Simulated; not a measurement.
System: GaAs.

```
CELL_PARAMETERS angstrom
1.99680 -3.45855 0.00000
1.99680 3.45855 0.00000
0.00000 0.00000 6.58611
ATOMIC_POSITIONS crystal
As 0.32484 0.66864 0.87142
As 0.65529 0.31876 0.37364
Ga 0.33950 0.67061 0.49952
Ga 0.67212 0.33637 0.00664
```

Space group P1; a structure from a database of computed crystals, not necessarily the ambient phase; changed on purpose from its base cell (atoms moved at random by about 0.05 A); not relaxed (largest force 0.7 eV/Å); computed pressure about 3 GPa in this cell.

Method: Kohn-Sham DFT of a periodic cell, PBE, built-in PAW.

**What can the converged valence pseudo-density and electron localisation function tell about the bonding?**

Ga–As (2.42 Å): ρ is about 0.49 e/Å³ halfway; the ELF peaks at about 0.80 between the atoms, as expected for a shared electron pair.

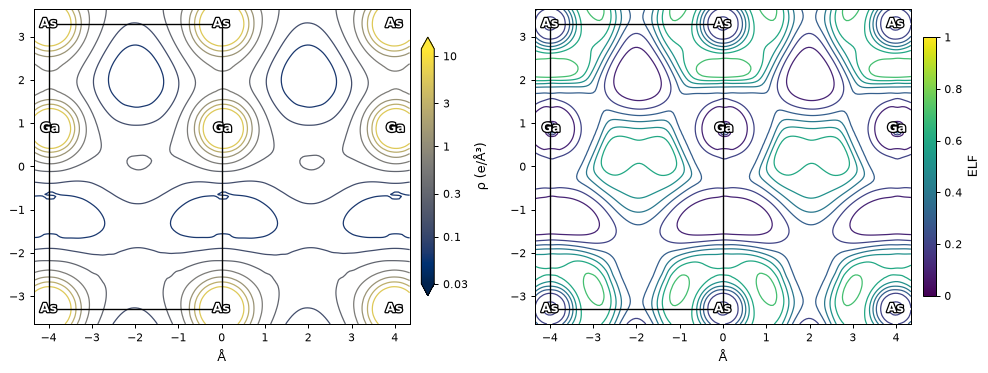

Computed valence pseudo-density and electron localisation function on the (100) plane of the conventional cell, in this order. 

Core electrons are frozen (PAW), and the valence fields are smoothed inside the atomic spheres.

A run of the PBE single point behind this (4 atoms in its input) took 54 s of wall time on one thread of Intel Xeon at 2.3 GHz, with a peak memory of 0.56 GiB. The command was `dft run input.yaml --threads 1 --pin off --max-ram 3584MiB --backend cpu --events-out ev --progress --plain --runs-dir out`. The host was shared, and the program was a development build.
